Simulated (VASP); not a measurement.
# Electron bands of CdSe, by element

Cadmoselite (CdSe) (space group P6₃mc, No. 186), a = 4.299 Å and c = 7.015 Å. Computed with r²SCAN and spin–orbit coupling in VASP (a plane-wave cutoff of 350 eV and 6 × 6 × 4 k-points). The size of the dots shows how much of each state lies on each element, as shares of the weight projected on atoms.

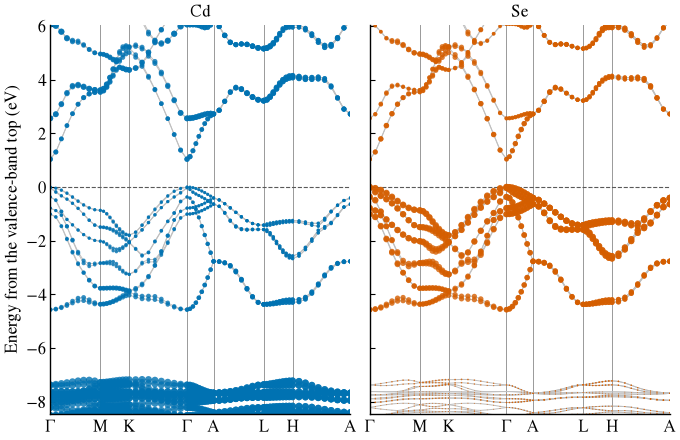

At the valence-band top, at Γ, 82 % of the weight lies on Se and 18 % on Cd. At the conduction-band bottom, at Γ, 57 % of the weight lies on Cd and 43 % on Se. Both band edges lie at Γ on this path. The gap is 1.04 eV and direct on this path, to within 0.01 eV.

Measured cost: 5.3 min on 8 MPI ranks of Intel Xeon Platinum 8259CL at 2.50GHz (Skylake/Cascade Lake), shared host (VASP, SCF and bands, r2SCAN, spin-orbit, CdSe, 4 atoms, k-mesh 6×6×4, cutoff 350 eV).
